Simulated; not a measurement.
# Lattice dynamics of H4C (I-43m)

Aim: the vibrations of H4C (I-43m), their spectra, and whether the structure is stable.

Program: an electronic-structure code. Level of theory: DFT LDA, scalar-relativistic, plane waves, PAW. Results are calculated unless marked as measured.

**1. The structure**

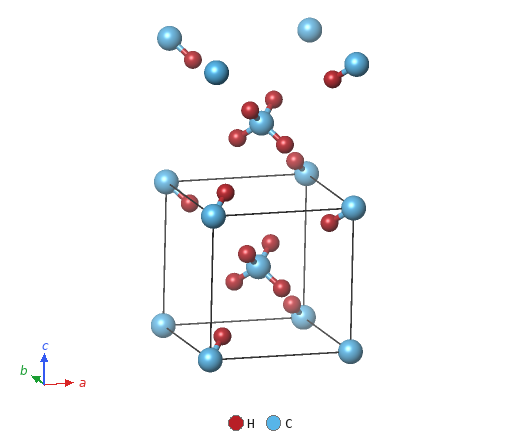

Start, viewed slightly off an axis; hydrogen red, carbon blue. 1×1×2 cells are drawn. This picture shows the conventional cell, with its axes. Bonds to atoms that aren't drawn are left out. Some periodic images of atoms are drawn too.

Structure file:

```cif
data_structure
_symmetry_space_group_name_H-M 'P 1'
_symmetry_Int_Tables_number 1
_cell_length_a 4.2936
_cell_length_b 4.2936
_cell_length_c 4.2936
_cell_angle_alpha 109.471
_cell_angle_beta 109.471
_cell_angle_gamma 109.471
_cell_volume 60.93
loop_
_atom_site_label
_atom_site_type_symbol
_atom_site_fract_x
_atom_site_fract_y
_atom_site_fract_z
_atom_site_occupancy
H1 H 0.00000 0.00000 0.74631 1
H2 H 0.74631 0.00000 0.00000 1
H3 H 0.00000 0.74631 0.00000 1
H4 H 0.25369 0.25369 0.25369 1
C5 C 0.00000 0.00000 0.00000 1
```

**2. Relaxation, k-mesh 6×6×6**

The cell and atoms are relaxed, since residual forces and stress would shift the frequencies.

input.yaml

```yaml
crystal:
  lattice:
    - [-2.4789246809, 2.4789246809, 2.4789246809]
    - [2.4789246809, -2.4789246809, 2.4789246809]
    - [2.4789246809, 2.4789246809, -2.4789246809]
  atoms:
    - { symbol: H, position: [0.0, 0.0, 0.74631287] }
    - { symbol: H, position: [0.74631287, 0.0, 0.0] }
    - { symbol: H, position: [0.0, 0.74631287, 0.0] }
    - { symbol: H, position: [0.25368713, 0.25368713, 0.25368713] }
    - { symbol: C, position: [0.0, 0.0, 0.0] }
kpoints:
  mp_grid: { grid: [6, 6, 6] }
hamiltonian:
  xc: lda
scf:
  occupations: { method: gaussian, width: 0.02 }
output:
  forces: true
  stress: true
  eigenvalues: true
relax:
  adjacent_minimum: "off"
  f_tol: 0.005
  max_steps: 80
  cell: { stress_tol: 0.05 }
```

The run is started by

```
$ dft run input.yaml --threads 4 --pin off --max-ram 7168MiB --backend cpu --events-out ev --progress --plain --runs-dir out
```

Numbers of over 12 decimals in the logs are rounded to 6 here.

What it wrote:

```text
Engine: dft, aarch64-unknown-linux-gnu
Pseudopotentials: kind: paw
Pseudopotential: H, paw, valence charge 1, recommended cutoff 420 eV (normal), H.paw
Pseudopotential: C, paw, valence charge 4, recommended cutoff 420 eV (normal), C.paw
Functional definition: SPW92
  exchange = slater_x
  correlation = pw_c
Crystal: 5 atoms, lattice volume = 60.933 Å³
Basis set: ecut = 420 eV, 1205 PW (Γ)
Bands: 9, of which v1, the nominal top of the filled ones, is band 4 counted from 1 (3 counted from 0)
Symmetry: 24 space group operations
Space group: I-43m (ITA 217), of the structure as read, at distance tolerance 3.9e-5 Å
k-points: 16 of 216 (time reversal used)
Non-local potential: H, projectors of the file, l = 0: 2, l = 1: 1
Non-local potential: C, projectors of the file, l = 0: 2, l = 1: 2, l = 2: 1
PAW form: soft (Blöchl's): semilocal exchange-correlation on the pseudo side does not see the compensation charge
PAW frozen core: C, regenerated for the run's functional, and the local potential with it (the file was generated under x = pbe(κ = 0.804, μ = 0.219515), c = pbe(β = 0.066725))
PAW one-centre angular grid: H, 110 points (default); XC on 64 Gauss nodes
PAW one-centre angular grid: C, 110 points (default); XC on 64 Gauss nodes
Initial density: superposition of atomic densities (neutral atoms: chi_scale 0, normalization atom), corrected by the library's trained network
Initial wavefunctions: pseudopotential atomic-orbital guess
Functional: x = slater, c = lda
SCF iter   1: F=—  HF=-306.301805 eV  |F-HF|=—  |Δ(HF+E_count)|=         —  Δρ=7.95e-3  dr2=1.94e-2  ethr=1.77e-3  ⟨swp⟩=4.9  Hψ=977  notcnv=0
preconditioner: auto → none  [insulator: Δε(μ)=7.228 eV  Ē_g=14.176 eV  σ=0.020 eV  W_gap=1.00  n_scr=12 (ndim 8)  ℏωp=13.5 eV  f_vac=0.236  D(μ)=0.00/eV (n_scr^D=0)  ε∞_Penn≈1.9]
SCF iter   2: F=—  HF=-306.295930 eV  |F-HF|=—  |Δ(HF+E_count)|=   5.88e-3  Δρ=2.65e-3  dr2=2.63e-3  ethr=2.43e-4  ⟨swp⟩=2.1  Hψ=333  notcnv=0  defer=2
SCF iter   3: F=—  HF=-306.295102 eV  |F-HF|=—  |Δ(HF+E_count)|=   8.27e-4  Δρ=8.64e-4  dr2=4.09e-4  ethr=3.28e-5  ⟨swp⟩=2.9  Hψ=252  notcnv=0  defer=16
SCF iter   4: F=—  HF=-306.294972 eV  |F-HF|=—  |Δ(HF+E_count)|=   1.30e-4  Δρ=9.02e-5  dr2=1.64e-6  ethr=5.12e-6  ⟨swp⟩=2.0  Hψ=182  notcnv=0  defer=16
SCF iter   5: F=—  HF=-306.294974 eV  |F-HF|=—  |Δ(HF+E_count)|=   1.37e-6  Δρ=2.64e-5  dr2=3.45e-7  ethr=2.05e-8  ⟨swp⟩=2.2  Hψ=192  notcnv=0  defer=16
SCF iter   6: F=-306.294974 eV  HF=-306.294974 eV  |F-HF|=4.81e-10  |Δ(HF+E_count)|=   1.02e-7  Δρ=2.16e-6  dr2=1.20e-9  ethr=1.25e-9  ⟨swp⟩=8.2  Hψ=756  notcnv=0
SCF 1 converged in 6 iterations: F = -306.294974 eV  dr2 = 1.20e-9
  greatest PAW one-centre occupation: 0.655 electrons in one spin orbital (limit 2), on the C atom at site 4 (counted from 0), in its partial waves of l = 0
relax step   1: F+E_penalty+E_count = -306.29497364 eV  Δ(F+E_penalty+E_count) = +0.000e0 eV  max|allowed force component| = 1.934e-1 eV/Å  Δτ_max = 0.0000 Å  P = +0.634 GPa  Ω = 60.933 Å³  (6 SCF iters, dr2 threshold 1.00e-7 eV, accepted)
Crystal: 5 atoms, lattice volume = 58.120 Å³
Basis set: ecut = 420 eV, 1157 PW (Γ)
Initial density: handed on by an earlier stage of this run
Initial wavefunctions: those handed on with the density
iter 1 solved again at ethr=7.42e-5 eV; its pass at ethr=3.10e-3 eV (dr2=5.94e-3 eV) is discarded
SCF iter   1: F=—  HF=-306.317713 eV  |F-HF|=—  |Δ(HF+E_count)|=         —  Δρ=4.03e-3  dr2=6.16e-3  ethr=7.42e-5  ⟨swp⟩=1.1  Hψ=1244  notcnv=0
preconditioner: auto → none  [insulator: Δε(μ)=7.269 eV  Ē_g=14.281 eV  σ=0.020 eV  W_gap=1.00  n_scr=12 (ndim 8)  ℏωp=13.8 eV  f_vac=0.154  D(μ)=0.00/eV (n_scr^D=0)  ε∞_Penn≈1.9]
SCF iter   2: F=—  HF=-306.316935 eV  |F-HF|=—  |Δ(HF+E_count)|=   7.79e-4  Δρ=1.75e-3  dr2=1.11e-3  ethr=7.42e-5  ⟨swp⟩=1.0  Hψ=144  notcnv=0
SCF iter   3: F=—  HF=-306.316899 eV  |F-HF|=—  |Δ(HF+E_count)|=   3.52e-5  Δρ=2.73e-4  dr2=2.94e-5  ethr=1.39e-5  ⟨swp⟩=2.0  Hψ=191  notcnv=0
SCF iter   4: F=—  HF=-306.316899 eV  |F-HF|=—  |Δ(HF+E_count)|=   4.35e-7  Δρ=1.11e-4  dr2=8.93e-6  ethr=3.67e-7  ⟨swp⟩=2.0  Hψ=198  notcnv=0
SCF iter   5: F=—  HF=-306.316897 eV  |F-HF|=—  |Δ(HF+E_count)|=   1.95e-6  Δρ=4.88e-5  dr2=1.58e-6  ethr=1.12e-7  ⟨swp⟩=1.9  Hψ=189  notcnv=0
SCF iter   6: F=-306.316897 eV  HF=-306.316897 eV  |F-HF|=2.58e-8  |Δ(HF+E_count)|=   4.58e-7  Δρ=8.20e-6  dr2=3.40e-8  ethr=6.25e-9  ⟨swp⟩=5.8  Hψ=709  notcnv=0
SCF 2 converged in 6 iterations: F = -306.316897 eV  dr2 = 3.40e-8
  greatest PAW one-centre occupation: 0.652 electrons in one spin orbital (limit 2), on the C atom at site 4 (counted from 0), in its partial waves of l = 0
relax step   2: F+E_penalty+E_count = -306.31689658 eV  Δ(F+E_penalty+E_count) = -2.192e-2 eV  max|allowed force component| = 6.748e-2 eV/Å  Δτ_max = 0.0241 Å  P = -0.157 GPa  Ω = 58.120 Å³  energy of the carried Pulay correction = +4.699e-3 eV  (6 SCF iters, dr2 threshold 5.00e-7 eV, accepted)
Crystal: 5 atoms, lattice volume = 49.808 Å³
Basis set: ecut = 420 eV, 959 PW (Γ)
iter 1 solved again at ethr=9.79e-4 eV; its pass at ethr=3.10e-3 eV (dr2=7.83e-2 eV) is discarded
SCF iter   1: F=—  HF=-306.384932 eV  |F-HF|=—  |Δ(HF+E_count)|=         —  Δρ=1.25e-2  dr2=7.84e-2  ethr=9.79e-4  ⟨swp⟩=1.0  Hψ=1333  notcnv=0
preconditioner: auto → none  [insulator: Δε(μ)=7.442 eV  Ē_g=14.738 eV  σ=0.020 eV  W_gap=1.00  n_scr=12 (ndim 8)  ℏωp=14.9 eV  f_vac=0.000  D(μ)=0.00/eV (n_scr^D=0)  ε∞_Penn≈2.0]
SCF iter   2: F=—  HF=-306.366377 eV  |F-HF|=—  |Δ(HF+E_count)|=   1.86e-2  Δρ=6.68e-3  dr2=1.26e-2  ethr=9.79e-4  ⟨swp⟩=2.9  Hψ=255  notcnv=0
SCF iter   3: F=—  HF=-306.364762 eV  |F-HF|=—  |Δ(HF+E_count)|=   1.62e-3  Δρ=1.75e-3  dr2=2.06e-3  ethr=1.57e-4  ⟨swp⟩=2.7  Hψ=280  notcnv=0
SCF iter   4: F=—  HF=-306.364342 eV  |F-HF|=—  |Δ(HF+E_count)|=   4.19e-4  Δρ=3.90e-4  dr2=2.24e-5  ethr=2.58e-5  ⟨swp⟩=2.9  Hψ=265  notcnv=0
SCF iter   5: F=—  HF=-306.364353 eV  |F-HF|=—  |Δ(HF+E_count)|=   1.04e-5  Δρ=1.65e-5  dr2=1.88e-7  ethr=3.56e-9  ⟨swp⟩=4.7  Hψ=726  notcnv=0
SCF iter   6: F=-306.364353 eV  HF=-306.364353 eV  |F-HF|=8.57e-11  |Δ(HF+E_count)|=   5.65e-8  Δρ=1.10e-6  dr2=1.93e-10  ethr=2.35e-9  ⟨swp⟩=2.2  Hψ=477  notcnv=0
SCF 3 converged in 6 iterations: F = -306.364353 eV  dr2 = 1.93e-10
  greatest PAW one-centre occupation: 0.651 electrons in one spin orbital (limit 2), on the C atom at site 4 (counted from 0), in its partial waves of l = 0
relax step   3: F+E_penalty+E_count = -306.36435271 eV  Δ(F+E_penalty+E_count) = -4.746e-2 eV  max|allowed force component| = 1.838e-2 eV/Å  Δτ_max = 0.0643 Å  P = -0.717 GPa  Ω = 49.808 Å³  energy of the carried Pulay correction = +1.999e-2 eV  (6 SCF iters, dr2 threshold 2.85e-7 eV, accepted)
[... from here on, the SCF cycles and remarks between the steps are left out ...]
relax step   4: F+E_penalty+E_count = -306.39983959 eV  Δ(F+E_penalty+E_count) = -3.549e-2 eV  max|allowed force component| = 5.271e-2 eV/Å  Δτ_max = 0.0605 Å  P = +0.283 GPa  Ω = 42.420 Å³  energy of the carried Pulay correction = +3.565e-2 eV  (6 SCF iters, dr2 threshold 5.00e-7 eV, accepted)
relax step   5: F+E_penalty+E_count = -306.40651529 eV  Δ(F+E_penalty+E_count) = -6.676e-3 eV  max|allowed force component| = 7.823e-2 eV/Å  Δτ_max = 0.0254 Å  P = +0.914 GPa  Ω = 39.740 Å³  energy of the carried Pulay correction = +4.190e-2 eV  (6 SCF iters, dr2 threshold 2.01e-7 eV, accepted)
relax step   6: F+E_penalty+E_count = -306.40620263 eV  Δ(F+E_penalty+E_count) = +3.127e-4 eV  max|allowed force component| = 4.686e-2 eV/Å  Δτ_max = 0.0021 Å  P = -0.433 GPa  Ω = 40.290 Å³  energy of the carried Pulay correction = +4.059e-2 eV  (4 SCF iters, dr2 threshold 5.00e-7 eV, accepted)
relax step   7: F+E_penalty+E_count = -306.40625599 eV  Δ(F+E_penalty+E_count) = -5.336e-5 eV  max|allowed force component| = 5.894e-5 eV/Å  Δτ_max = 0.0047 Å  P = +0.013 GPa  Ω = 40.459 Å³  energy of the carried Pulay correction = +4.019e-2 eV  (4 SCF iters, dr2 threshold 4.68e-7 eV, accepted)
relax step   8: F+E_penalty+E_count = -306.39389016 eV  Δ(F+E_penalty+E_count) = +1.237e-2 eV  max|allowed force component| = 5.610e-3 eV/Å  Δτ_max = 0.0000 Å  P = -0.283 GPa  Ω = 40.459 Å³  stress off target by 2.83e-1 GPa  SCF on the basis re-selected at this cell (its energy is not comparable with the rows above)  (7 SCF iters)
relax step   9: F+E_penalty+E_count = -306.40057863 eV  Δ(F+E_penalty+E_count) = -6.688e-3 eV  max|allowed force component| = 7.365e-4 eV/Å  Δτ_max = 0.0237 Å  P = +0.156 GPa  Ω = 38.250 Å³  energy of the carried Pulay correction = +5.206e-3 eV  (6 SCF iters, dr2 threshold 2.00e-7 eV, accepted)
relax step  10: F+E_penalty+E_count = -306.39983126 eV  Δ(F+E_penalty+E_count) = +7.474e-4 eV  max|allowed force component| = 6.295e-4 eV/Å  Δτ_max = 0.0046 Å  P = +0.036 GPa  Ω = 38.679 Å³  energy of the carried Pulay correction = +4.205e-3 eV  (5 SCF iters, dr2 threshold 6.10e-8 eV, accepted)
iter 1 solved again at ethr=8.77e-8 eV; its pass at ethr=3.10e-3 eV (dr2=7.02e-6 eV) is discarded
SCF iter   1: F=—  HF=-306.395951 eV  |F-HF|=—  |Δ(HF+E_count)|=         —  Δρ=2.20e-4  dr2=2.22e-6  ethr=8.77e-8  ⟨swp⟩=2.8  Hψ=1294  notcnv=0
preconditioner: auto → none  [insulator: Δε(μ)=7.574 eV  Ē_g=15.343 eV  σ=0.020 eV  W_gap=1.00  n_scr=12 (ndim 8)  ℏωp=16.9 eV  f_vac=0.000  D(μ)=0.00/eV (n_scr^D=0)  ε∞_Penn≈2.2]
SCF iter   2: F=—  HF=-306.395952 eV  |F-HF|=—  |Δ(HF+E_count)|=   1.34e-6  Δρ=1.10e-4  dr2=5.05e-7  ethr=2.78e-8  ⟨swp⟩=1.8  Hψ=180  notcnv=0
SCF iter   3: F=—  HF=-306.395955 eV  |F-HF|=—  |Δ(HF+E_count)|=   3.11e-6  Δρ=2.32e-5  dr2=1.12e-7  ethr=6.31e-9  ⟨swp⟩=2.1  Hψ=200  notcnv=0
SCF iter   4: F=—  HF=-306.395955 eV  |F-HF|=—  |Δ(HF+E_count)|=   1.11e-8  Δρ=1.56e-6  dr2=3.16e-10  ethr=1.40e-9  ⟨swp⟩=2.7  Hψ=201  notcnv=0
SCF iter   5: F=-306.395955 eV  HF=-306.395955 eV  |F-HF|=6.59e-12  |Δ(HF+E_count)|=  5.70e-11  Δρ=1.74e-7  dr2=8.91e-12  ethr=1.00e-12  ⟨swp⟩=4.6  Hψ=416  notcnv=0
SCF 11 converged in 5 iterations: F = -306.395955 eV  dr2 = 8.91e-12
relax step  11: F+E_penalty+E_count = -306.39595534 eV  Δ(F+E_penalty+E_count) = +3.876e-3 eV  max|allowed force component| = 1.131e-3 eV/Å  Δτ_max = 0.0000 Å  P = -0.038 GPa  Ω = 38.679 Å³  stress off target by 3.78e-2 GPa  SCF on the basis re-selected at this cell (its energy is not comparable with the rows above)  (5 SCF iters)
basis re-selected at this cell: Δ(F+E_penalty+E_count) = +3.876e-3 eV, ΔP = -0.074 GPa vs the last step (what re-selecting the basis moved, of the pressure what is left beyond the Pulay correction that the steps carried, after the strain that the cell walked since its last selection, with what the two solves' SCF thresholds leave and, on support functions, any second-order correction that the steps lacked; it is no measure of the basis error at this ecutwfc). The dense FFT grid was sized anew with the basis: this SCF ran on 25×25×25 points, the steps before it on 27×27×27, so part of this shift can come from that change (see relax.cell in the input reference). [rest of the remark cut]
SCF converged after 5 iterations
Free energy (F): -306.395955 eV
Harris-Foulkes:  -306.395955 eV  (|F-HF|=6.59e-12)
Internal energy: -306.395955 eV  (E = F + TS)
E sigma→0 (E₀):  -306.395955 eV
Fermi energy:    -0.589239 eV
--- Per-component energies (eV) ---
  E_band       = -57.976594
  E_kinetic    = 145.151344
  E_local      = -285.910492  (includes V_loc(G=0)·N_el)
  E_nonlocal   = 34.876821
  E_hartree    = 81.477707
  E_xc         = -82.339185
  E_vxc        = -104.554220  (∫ρ·V_xc dr)
  E_paw        = -94.101426  (= ΣΔE_a)
  E_vpaw       = -10.490164  (= ΣTr[D̂ρ^β])
  E_aug_tail   = -0.005338  (compensation charges beyond the density's cutoff)
  E_ewald      = -105.608219
  E_core_change = 0.062833  (= ΣΔE_core)
  E_smearing   = -0.000000  (= −TS)
  E_closure    = 0.000000  (closes the sum)
  Σ components = -306.395955   (vs F -306.395955, Δ=0.00e0)
--- Forces (eV/Å), atoms counted from 1 ---
  atom   1  H     -0.00113137    -0.00113137     0.00113137
  atom   2  H      0.00113137    -0.00113137    -0.00113137
  atom   3  H     -0.00113137     0.00113137    -0.00113137
  atom   4  H      0.00113137     0.00113137     0.00113137
  atom   5  C      0.00000000     0.00000000    -0.00000000
  max |Σ_I F_I| component: 1.15e-16 eV/Å
--- Stress (GPa, compression-positive) ---
       -0.037796      -0.000000       0.000000
       -0.000000      -0.037796       0.000000
        0.000000       0.000000      -0.037796
  P = ⅓ Tr σ = -0.0378 GPa (-0.378 kbar)
--- Band table (eV; the first three rows and the last of 16) ---
  k-point 0: bands = ["-13.6838", "-4.3762", "-4.3762", "-4.3762", "3.1976", "7.6175", "7.6175", "7.6175", "13.3697"]
  k-point 1: bands = ["-13.4975", "-4.9766", "-4.5780", "-4.3913", "3.8159", "7.0480", "7.3891", "8.4800", "11.4355"]
  k-point 2: bands = ["-13.0699", "-6.0892", "-4.9418", "-4.4230", "4.5767", "6.2318", "7.2368", "10.6648", "11.7714"]
  k-point 15: bands = ["-12.2364", "-5.9536", "-5.9536", "-5.9536", "5.3683", "5.3683", "10.6061", "10.6061", "10.6061"]
--- Relaxed structure (9 steps of the walk, 9 accepted, 2 SCFs on fresh bases) ---
  F+E_penalty+E_count = -306.39595534 eV   max|allowed force component| = 1.131e-3 eV/Å   (the final SCF, on the basis selected at the relaxed cell)
  cell:  # Å, volume = 38.6789 Å³
    - [-2.130450, 2.130450, 2.130450]
    - [2.130450, -2.130450, 2.130450]
    - [2.130450, 2.130450, -2.130450]
  atoms:
    - { symbol: H, position: [0.0, 0.0, 0.701860] }
    - { symbol: H, position: [0.701860, 0.0, 0.0] }
    - { symbol: H, position: [0.0, 0.701860, 0.0] }
    - { symbol: H, position: [0.298140, 0.298140, 0.298140] }
    - { symbol: C, position: [2.4842498794605727e-18, -3.323996317588091e-19, -2.274313269928694e-19] }
```

It took 3.2 s on 4 threads of Arm Neoverse V2, shared host; peak memory 0.3 GiB; 9.9 s of CPU time.

Step by step:

| step | energy less that of the first step (eV) | largest force component (eV/Å) | pressure (GPa) | volume (Å³) |
| --- | --- | --- | --- | --- |
| 1 | 0.0000 | 0.1934 | 0.63 | 60.93 |
| 2 | -0.0219 | 0.0675 | -0.16 | 58.12 |
| 3 | -0.0694 | 0.0184 | -0.72 | 49.81 |
| 4 | -0.1049 | 0.0527 | 0.28 | 42.42 |
| 5 | -0.1115 | 0.0782 | 0.91 | 39.74 |
| 6 | -0.1112 | 0.0469 | -0.43 | 40.29 |
| 7 | -0.1113 | 0.0001 | 0.01 | 40.46 |
| 8* | -0.0989 | 0.0056 | -0.28 | 40.46 |
| 9 | -0.1056 | 0.0007 | 0.16 | 38.25 |
| 10 | -0.1049 | 0.0006 | 0.04 | 38.68 |
| 11* | -0.1010 | 0.0011 | -0.04 | 38.68 |

Relaxation steps marked * repeat the geometry before them on a plane-wave basis chosen anew for their cell, so energy and pressure can jump there.

The run keeps the 24 symmetry operations that it works with, so distortions that break them were not tested.

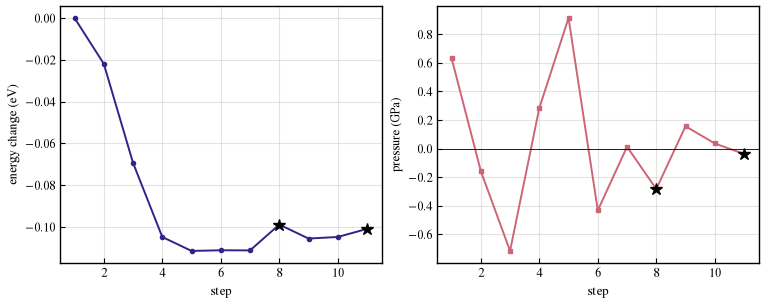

Energy and pressure along the relaxation. Stars mark steps on a basis chosen anew.

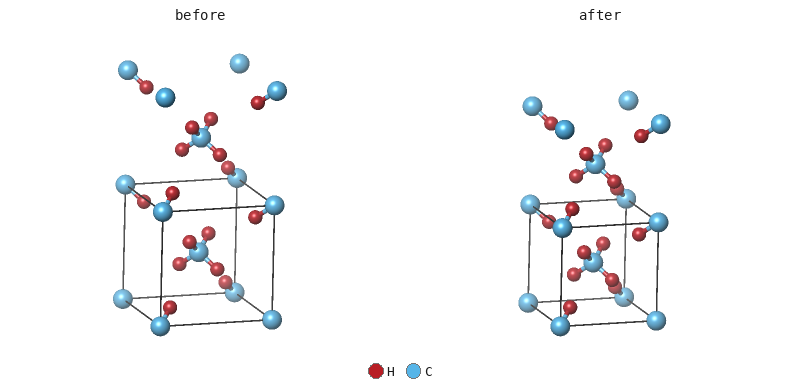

The structure before and after the relaxation, drawn at the same scale. Bonds to atoms that aren't drawn are left out.

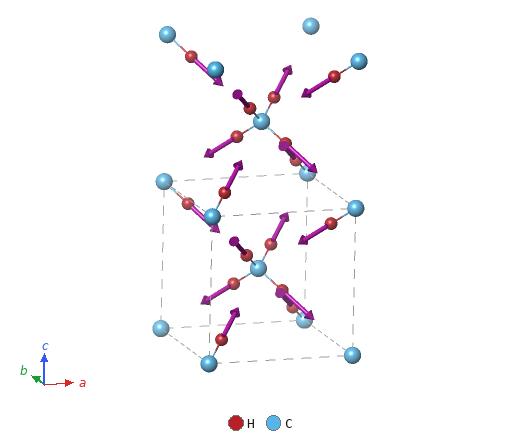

Displacements in the relaxation, exaggerated, measured against the changing cell; the longest in the cell stands for 0.16 Å. Bonds to atoms that aren't drawn are left out. 1×1×2 conventional cells are drawn. Some periodic images of atoms are drawn too.

| cell as run | before | after | change |
| --- | --- | --- | --- |
| a (Å) | 4.294 | 3.690 | -14.1 % |
| b (Å) | 4.294 | 3.690 | -14.1 % |
| c (Å) | 4.294 | 3.690 | -14.1 % |
| volume (Å³/atom) | 12.19 | 7.74 | -36.5 % |

The atoms that moved most (Å, as changes of fractional coordinates times the final cell):

| atom | dx | dy | dz | length |
| --- | --- | --- | --- | --- |
| H4 | 0.095 | 0.095 | 0.095 | 0.164 |
| H1 | -0.095 | -0.095 | 0.095 | 0.164 |
| H2 | 0.095 | -0.095 | -0.095 | 0.164 |
| H3 | -0.095 | 0.095 | -0.095 | 0.164 |

Numbers from this step:

- pressure: -0.03780 GPa
- gap on the k-mesh: 7.574 eV
- volume per atom: 7.736 Å³
- direct gap on mesh: 7.574 eV

In this step the volume went from 12.19 to 7.74 Å³/atom.

**3. Relaxation, k-mesh 8×8×8**

The relaxation is repeated from its end, on the mesh and smearing that suit the cell and gap now reached.

input.yaml, the sections that differ from step 2:

```yaml
crystal:
  lattice:
    - [-2.1304495697, 2.1304495697, 2.1304495697]
    - [2.1304495697, -2.1304495697, 2.1304495697]
    - [2.1304495697, 2.1304495697, -2.1304495697]
  atoms:
    - { symbol: H, position: [0.0, 0.0, 0.7018604818] }
    - { symbol: H, position: [0.7018604818, 0.0, 0.0] }
    - { symbol: H, position: [0.0, 0.7018604818, 0.0] }
    - { symbol: H, position: [0.2981395182, 0.2981395182, 0.2981395182] }
    - { symbol: C, position: [0.0, 0.0, 0.0] }
kpoints:
  mp_grid: { grid: [8, 8, 8] }
# hamiltonian, scf, output, relax: as in step 2
```

What it wrote:

```text
[...]
Crystal: 5 atoms, lattice volume = 38.679 Å³
Basis set: ecut = 420 eV, 767 PW (Γ)
Bands: 9, of which v1, the nominal top of the filled ones, is band 4 counted from 1 (3 counted from 0)
Symmetry: 24 space group operations
[...]
k-points: 29 of 512 (time reversal used)
[...]
cell:  # Å, volume = 38.6789 Å³
    - [-2.1304495697, 2.1304495697, 2.1304495697]
    - [2.1304495697, -2.1304495697, 2.1304495697]
    - [2.1304495697, 2.1304495697, -2.1304495697]
  atoms:
    - { symbol: H, position: [0.0, 0.0, 0.701860] }
    - { symbol: H, position: [0.701860, 0.0, 0.0] }
    - { symbol: H, position: [0.0, 0.701860, 0.0] }
    - { symbol: H, position: [0.2981395182, 0.2981395182, 0.2981395182] }
    - { symbol: C, position: [0.0, 0.0, 0.0] }
[key lines of the parts left out:]
SCF converged after 3 iterations
Free energy (F): -306.396148 eV
Fermi energy:    -0.589242 eV
P = ⅓ Tr σ = -0.0408 GPa (-0.408 kbar)
```

It took 0.72 s on 4 threads; peak memory 0.28 GiB.

Little changed from the start: no atom moved by 0.005 Å and no cell edge by 0.1 %.

This step gave:

* pressure: -0.04083 GPa

In this step the volume went from 7.74 to 7.74 Å³/atom.

[end of part 1 of 3]

[Logs are printed without paths, hosts, clocks, repeated set-up lines and the standing remarks that a program may print on its own settings, such as how far it seeks lower states.]

[Hosts, paths, dates, database ids (printed as entryN), source tags and the programs' standing remarks are cut or masked in the printed files.]
